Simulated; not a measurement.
**Geometry relaxation, with input and output: Ru (part 1 of 2)**

- system: Ru (2 atoms in the cell)
- method: DFT PBE, scalar-relativistic, plane waves, PAW, no spin polarisation

The structure was made by swapping elements on the sites of another compound; it need not be a known phase. It belongs to a series of runs on one base structure; here: Hf -> Ru on all its sites, cell and atoms relaxed. Figures and captions count atoms from 1; the log counts them from 0 in places.

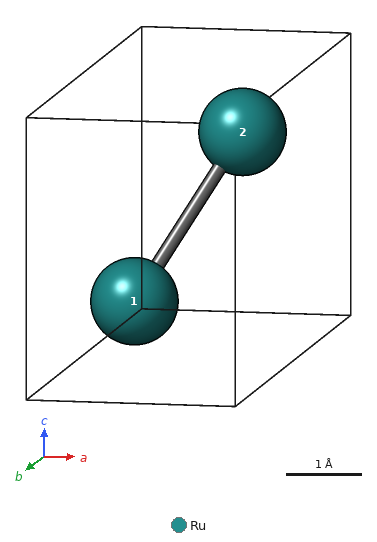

*The starting structure (ball-and-stick view of the cell of the calculation, seen at an oblique angle; atoms are numbered from 1 in the order of the input).*

Near neighbours in the crystal (not all of them lie inside the picture): Ru has 12 Ru at 2.77 to 2.83 Å.

Input
```yaml
crystal:
  lattice:
    - [2.8271477703, 0.0, 0.0]
    - [-1.4135738851, 2.4483817894, 0.0]
    - [0.0, 0.0, 4.4714668304]
  atoms:
    - { symbol: Ru, position: [0.3333333333, 0.6666666667, 0.25] }
    - { symbol: Ru, position: [0.6666666667, 0.3333333333, 0.75] }
basis:
  ecutwfc: 420
kpoints:
  mp_grid: { grid: [12, 12, 4] }
hamiltonian:
  xc: pbe
scf:
  occupations: { method: gaussian, width: 0.1 }
output:
  forces: true
  stress: true
  eigenvalues: true
relax:
  adjacent_minimum: "off"
  f_tol: 0.05
  max_steps: 60
  cell: { stress_tol: 0.5 }
```

Hardware: 1 thread of Arm Neoverse V2, 24 GiB of memory available, shared host.

Command:
```bash
dft run input.yaml --threads 1 --pin off --max-ram 2560MiB --backend cpu --events-out ev --progress --plain --runs-dir out
```

Log
```
Engine: dft, aarch64-unknown-linux-gnu
Pseudopotentials: kind: paw
Pseudopotential: Ru, paw, valence charge 16, recommended cutoff 420 eV (normal), Ru.paw
Functional definition: PBE
  parameter kappa = 0.804
  parameter beta = 0.06672455060314922
  exchange = pbe_x(kappa = kappa, mu = beta*pi^2/3)
  correlation = pbe_c(beta = beta)
Crystal: 2 atoms, lattice volume = 30.951 Å³
Basis set: ecut = 420 eV, 603 PW (Γ), exchange–correlation on 40×40×60 points (8 copies of the dense FFT grid, shifted against one another)
Bands: 20, of which v1, the nominal top of the filled ones, is band 16 counted from 1 (15 counted from 0)
Symmetry: 24 space group operations
Space group: P63/mmc (ITA 194), of the structure as read, at distance tolerance 3.1e-5 Å
k-points: 57 of 576
Non-local potential: Ru, projectors of the file, l = 0: 3, l = 1: 2, l = 2: 2, l = 3: 1
PAW form: soft (Blöchl's): semilocal exchange-correlation on the pseudo side does not see the compensation charge
PAW one-centre angular grid: Ru, 590 points (default); XC on 64 Gauss nodes
Initial density: superposition of atomic densities (neutral atoms: chi_scale 0, normalization atom), corrected by the library's trained network
Initial wavefunctions: pseudopotential atomic-orbital guess
Functional: x = pbe(κ = 0.804, μ = 0.2195149727645171), c = pbe(β = 0.06672455060314922)
SCF iter   1: F=—  HF=-11757.040397 eV  |F-HF|=—  |Δ(HF+E_count)|=         —  Δρ=6.74e-3  dr2=3.47e-3  ethr=1.77e-3  ⟨swp⟩=4.9  Hψ=4372  notcnv=0
preconditioner: auto → none  [metal: Δε(μ)=0.094 eV  Ē_g=4.922 eV  σ=0.100 eV  W_gap=0.41  n_scr=8 (ndim 8)  ℏωp=26.7 eV  f_vac=0.000  D(μ)=1.63/eV (n_scr^D=22)  sad-step TF]
SCF iter   2: F=—  HF=-11757.042752 eV  |F-HF|=—  |Δ(HF+E_count)|=   2.36e-3  Δρ=3.89e-3  dr2=1.18e-3  ethr=1.08e-5  ⟨swp⟩=2.0  Hψ=2471  notcnv=0
SCF iter   3: F=—  HF=-11757.043692 eV  |F-HF|=—  |Δ(HF+E_count)|=   9.40e-4  Δρ=2.40e-4  dr2=5.28e-6  ethr=3.70e-6  ⟨swp⟩=2.0  Hψ=2001  notcnv=0
SCF iter   4: F=—  HF=-11757.043714 eV  |F-HF|=—  |Δ(HF+E_count)|=   2.16e-5  Δρ=9.17e-5  dr2=7.39e-7  ethr=1.65e-8  ⟨swp⟩=2.0  Hψ=2051  notcnv=0
iter 5 did not close the SCF: its close was put off for the readings that it lacked (scf_convergence_deferred on its scf_iter line)
SCF iter   5: F=-11757.043715 eV  HF=-11757.043715 eV  |F-HF|=2.35e-8  |Δ(HF+E_count)|=   1.25e-6  Δρ=1.61e-5  dr2=2.41e-8  ethr=2.31e-9  ⟨swp⟩=2.0  Hψ=1990  notcnv=0
SCF iter   6: F=-11757.043715 eV  HF=-11757.043715 eV  |F-HF|=5.53e-10  |Δ(HF+E_count)|=   3.35e-8  Δρ=4.16e-6  dr2=1.78e-9  ethr=7.53e-11  ⟨swp⟩=2.3  Hψ=4327  notcnv=0
SCF 1 converged in 6 iterations: F = -11757.043715 eV  dr2 = 1.78e-9
  greatest PAW one-centre occupation: 0.998 electrons in one spin orbital (limit 2), on the Ru atom at site 1 (counted from 0), in its partial waves of l = 0
relax step   1: F+E_penalty+E_count = -11757.04371514 eV  Δ(F+E_penalty+E_count) = +0.000e0 eV  max|allowed force component| = 3.701e-17 eV/Å  Δτ_max = 0.0000 Å  P = -27.379 GPa  Ω = 30.951 Å³  (6 SCF iters, dr2 threshold 1.00e-7 eV, accepted)
Crystal: 2 atoms, lattice volume = 26.713 Å³
Basis set: ecut = 420 eV, 537 PW (Γ), exchange–correlation on 40×40×60 points (8 copies of the dense FFT grid, shifted against one another)
Initial density: handed on by an earlier stage of this run
Initial wavefunctions: those handed on with the density
iter 1 solved again at ethr=1.09e-4 eV; its pass at ethr=3.10e-3 eV (dr2=3.50e-2 eV) is discarded
SCF iter   1: F=—  HF=-11757.355336 eV  |F-HF|=—  |Δ(HF+E_count)|=         —  Δρ=1.25e-2  dr2=3.48e-2  ethr=1.09e-4  ⟨swp⟩=1.0  Hψ=6194  notcnv=0
preconditioner: auto → none  [metal: Δε(μ)=0.063 eV  Ē_g=5.992 eV  σ=0.100 eV  W_gap=0.34  n_scr=8 (ndim 8)  ℏωp=28.7 eV  f_vac=0.000  D(μ)=1.15/eV (n_scr^D=8)]
SCF iter   2: F=—  HF=-11757.347312 eV  |F-HF|=—  |Δ(HF+E_count)|=   8.02e-3  Δρ=4.83e-3  dr2=2.25e-3  ethr=1.09e-4  ⟨swp⟩=2.0  Hψ=1765  notcnv=0
SCF iter   3: F=—  HF=-11757.347544 eV  |F-HF|=—  |Δ(HF+E_count)|=   2.32e-4  Δρ=1.64e-3  dr2=2.69e-4  ethr=7.04e-6  ⟨swp⟩=1.0  Hψ=1140  notcnv=0
SCF iter   4: F=—  HF=-11757.347607 eV  |F-HF|=—  |Δ(HF+E_count)|=   6.39e-5  Δρ=1.10e-4  dr2=5.33e-7  ethr=8.40e-7  ⟨swp⟩=2.1  Hψ=2034  notcnv=0
SCF iter   5: F=—  HF=-11757.347575 eV  |F-HF|=—  |Δ(HF+E_count)|=   3.29e-5  Δρ=1.65e-5  dr2=2.36e-8  ethr=1.66e-9  ⟨swp⟩=2.1  Hψ=1732  notcnv=0
SCF iter   6: F=-11757.347575 eV  HF=-11757.347575 eV  |F-HF|=2.00e-11  |Δ(HF+E_count)|=   8.55e-9  Δρ=3.21e-6  dr2=4.85e-10  ethr=7.37e-11  ⟨swp⟩=1.7  Hψ=3583  notcnv=0
SCF 2 converged in 6 iterations: F = -11757.347575 eV  dr2 = 4.85e-10
relax step   2: F+E_penalty+E_count = -11757.34757455 eV  Δ(F+E_penalty+E_count) = -3.039e-1 eV  max|allowed force component| = 2.544e-17 eV/Å  Δτ_max = 0.0000 Å  P = +10.275 GPa  Ω = 26.713 Å³  energy of the carried Pulay correction = +1.498e-3 eV  (6 SCF iters, dr2 threshold 2.00e-7 eV, accepted)
Crystal: 2 atoms, lattice volume = 27.751 Å³
iter 1 solved again at ethr=4.71e-6 eV; its pass at ethr=3.10e-3 eV (dr2=1.51e-3 eV) is discarded
SCF iter   1: F=—  HF=-11757.371726 eV  |F-HF|=—  |Δ(HF+E_count)|=         —  Δρ=2.90e-3  dr2=1.84e-3  ethr=4.71e-6  ⟨swp⟩=2.9  Hψ=6528  notcnv=0
preconditioner: auto → none  [metal: Δε(μ)=0.065 eV  Ē_g=5.671 eV  σ=0.100 eV  W_gap=0.35  n_scr=8 (ndim 8)  ℏωp=28.2 eV  f_vac=0.000  D(μ)=1.35/eV (n_scr^D=10)]
SCF iter   2: F=—  HF=-11757.371426 eV  |F-HF|=—  |Δ(HF+E_count)|=   3.00e-4  Δρ=1.26e-3  dr2=1.59e-4  ethr=4.71e-6  ⟨swp⟩=2.0  Hψ=1575  notcnv=0
SCF iter   3: F=—  HF=-11757.371420 eV  |F-HF|=—  |Δ(HF+E_count)|=   5.68e-6  Δρ=3.70e-4  dr2=1.72e-5  ethr=4.98e-7  ⟨swp⟩=1.1  Hψ=1182  notcnv=0
iter 4 did not close the SCF: its close was put off for the readings that it lacked (scf_convergence_deferred on its scf_iter line)
SCF iter   4: F=-11757.371425 eV  HF=-11757.371425 eV  |F-HF|=3.19e-8  |Δ(HF+E_count)|=   4.46e-6  Δρ=3.18e-5  dr2=6.42e-8  ethr=5.38e-8  ⟨swp⟩=2.6  Hψ=1987  notcnv=0
iter 5 did not close the SCF: its close was put off for the readings that it lacked (scf_convergence_deferred on its scf_iter line)
SCF iter   5: F=-11757.371425 eV  HF=-11757.371425 eV  |F-HF|=3.25e-9  |Δ(HF+E_count)|=   4.75e-8  Δρ=5.13e-6  dr2=3.93e-9  ethr=2.01e-10  ⟨swp⟩=2.0  Hψ=1894  notcnv=0
SCF iter   6: F=-11757.371425 eV  HF=-11757.371425 eV  |F-HF|=8.73e-11  |Δ(HF+E_count)|=   1.36e-9  Δρ=1.18e-6  dr2=1.31e-10  ethr=1.23e-11  ⟨swp⟩=1.1  Hψ=3431  notcnv=0
SCF 3 converged in 6 iterations: F = -11757.371425 eV  dr2 = 1.31e-10
relax step   3: F+E_penalty+E_count = -11757.37142471 eV  Δ(F+E_penalty+E_count) = -2.385e-2 eV  max|allowed force component| = 3.238e-17 eV/Å  Δτ_max = 0.0000 Å  P = -2.335 GPa  Ω = 27.751 Å³  energy of the carried Pulay correction = +1.111e-3 eV  (6 SCF iters, dr2 threshold 2.00e-7 eV, accepted)
Crystal: 2 atoms, lattice volume = 27.553 Å³
iter 1 solved again at ethr=1.89e-7 eV; its pass at ethr=3.10e-3 eV (dr2=6.05e-5 eV) is discarded
SCF iter   1: F=—  HF=-11757.373084 eV  |F-HF|=—  |Δ(HF+E_count)|=         —  Δρ=5.66e-4  dr2=7.12e-5  ethr=1.89e-7  ⟨swp⟩=2.0  Hψ=5804  notcnv=0
preconditioner: auto → none  [metal: Δε(μ)=0.070 eV  Ē_g=5.731 eV  σ=0.100 eV  W_gap=0.37  n_scr=8 (ndim 8)  ℏωp=28.3 eV  f_vac=0.000  D(μ)=1.30/eV (n_scr^D=8)]
SCF iter   2: F=—  HF=-11757.373036 eV  |F-HF|=—  |Δ(HF+E_count)|=   4.85e-5  Δρ=2.40e-4  dr2=5.74e-6  ethr=1.89e-7  ⟨swp⟩=2.0  Hψ=1577  notcnv=0
SCF iter   3: F=—  HF=-11757.373037 eV  |F-HF|=—  |Δ(HF+E_count)|=   8.33e-7  Δρ=7.34e-5  dr2=6.54e-7  ethr=1.79e-8  ⟨swp⟩=1.1  Hψ=1172  notcnv=0
iter 4 did not close the SCF: its close was put off for the readings that it lacked (scf_convergence_deferred on its scf_iter line)
SCF iter   4: F=-11757.373037 eV  HF=-11757.373037 eV  |F-HF|=8.49e-10  |Δ(HF+E_count)|=   1.52e-7  Δρ=6.25e-6  dr2=2.69e-9  ethr=2.04e-9  ⟨swp⟩=2.5  Hψ=1985  notcnv=0
iter 5 did not close the SCF: its close was put off for the readings that it lacked (scf_convergence_deferred on its scf_iter line)
SCF iter   5: F=-11757.373037 eV  HF=-11757.373037 eV  |F-HF|=1.95e-10  |Δ(HF+E_count)|=   1.13e-9  Δρ=1.14e-6  dr2=2.35e-10  ethr=8.41e-12  ⟨swp⟩=2.1  Hψ=1743  notcnv=0
SCF iter   6: F=-11757.373037 eV  HF=-11757.373037 eV  |F-HF|=7.28e-12  |Δ(HF+E_count)|=  8.00e-11  Δρ=2.72e-7  dr2=1.04e-11  ethr=1.00e-12  ⟨swp⟩=1.3  Hψ=3279  notcnv=0
SCF 4 converged in 6 iterations: F = -11757.373037 eV  dr2 = 1.04e-11
relax step   4: F+E_penalty+E_count = -11757.37303689 eV  Δ(F+E_penalty+E_count) = -1.612e-3 eV  max|allowed force component| = 2.544e-17 eV/Å  Δτ_max = 0.0000 Å  P = -0.137 GPa  Ω = 27.553 Å³  energy of the carried Pulay correction = +1.184e-3 eV  (6 SCF iters, dr2 threshold 2.00e-7 eV, accepted)
Initial wavefunctions: pseudopotential atomic-orbital guess (no wavefunctions were taken with the density)
iter 1 solved again at ethr=4.60e-8 eV; its pass at ethr=3.10e-3 eV (dr2=1.47e-5 eV) is discarded
SCF iter   1: F=—  HF=-11757.371270 eV  |F-HF|=—  |Δ(HF+E_count)|=         —  Δρ=3.97e-4  dr2=7.01e-6  ethr=4.60e-8  ⟨swp⟩=3.0  Hψ=7987  notcnv=0
preconditioner: auto → none  [metal: Δε(μ)=0.069 eV  Ē_g=5.730 eV  σ=0.100 eV  W_gap=0.37  n_scr=8 (ndim 8)  ℏωp=28.3 eV  f_vac=0.000  D(μ)=1.30/eV (n_scr^D=8)]
SCF iter   2: F=—  HF=-11757.371238 eV  |F-HF|=—  |Δ(HF+E_count)|=   3.27e-5  Δρ=1.85e-4  dr2=1.28e-6  ethr=2.19e-8  ⟨swp⟩=2.0  Hψ=2055  notcnv=0
SCF iter   3: F=—  HF=-11757.371239 eV  |F-HF|=—  |Δ(HF+E_count)|=   1.72e-6  Δρ=2.98e-5  dr2=6.01e-8  ethr=3.99e-9  ⟨swp⟩=2.4  Hψ=1981  notcnv=0
iter 4 did not close the SCF: its close was put off for the readings that it lacked (scf_convergence_deferred on its scf_iter line)
SCF iter   4: F=-11757.371239 eV  HF=-11757.371239 eV  |F-HF|=1.97e-9  |Δ(HF+E_count)|=   2.73e-8  Δρ=5.38e-6  dr2=1.75e-9  ethr=1.88e-10  ⟨swp⟩=2.0  Hψ=1998  notcnv=0
iter 5 did not close the SCF: its close was put off for the readings that it lacked (scf_convergence_deferred on its scf_iter line)
SCF iter   5: F=-11757.371239 eV  HF=-11757.371239 eV  |F-HF|=3.64e-12  |Δ(HF+E_count)|=   2.06e-9  Δρ=2.68e-7  dr2=8.49e-12  ethr=5.46e-12  ⟨swp⟩=2.2  Hψ=1722  notcnv=0
SCF iter   6: F=-11757.371239 eV  HF=-11757.371239 eV  |F-HF|=0.00e0  |Δ(HF+E_count)|=    0.00e0  Δρ=3.37e-8  dr2=9.62e-14  ethr=1.00e-12  ⟨swp⟩=1.8  Hψ=3071  notcnv=0
SCF 5 converged in 6 iterations: F = -11757.371239 eV  dr2 = 9.62e-14
relax step   5: F+E_penalty+E_count = -11757.37123936 eV  Δ(F+E_penalty+E_count) = +1.798e-3 eV  max|allowed force component| = 3.007e-17 eV/Å  Δτ_max = 0.0000 Å  P = -0.077 GPa  Ω = 27.553 Å³  stress off target by 8.13e-2 GPa  SCF on the basis re-selected at this cell (its energy is not comparable with the rows above)  (6 SCF iters)
```

Cost: the PBE cell relaxation behind this (2 atoms in its input) needed 8 s on one thread of Arm Neoverse V2. The machine was shared, and the program was a development build.
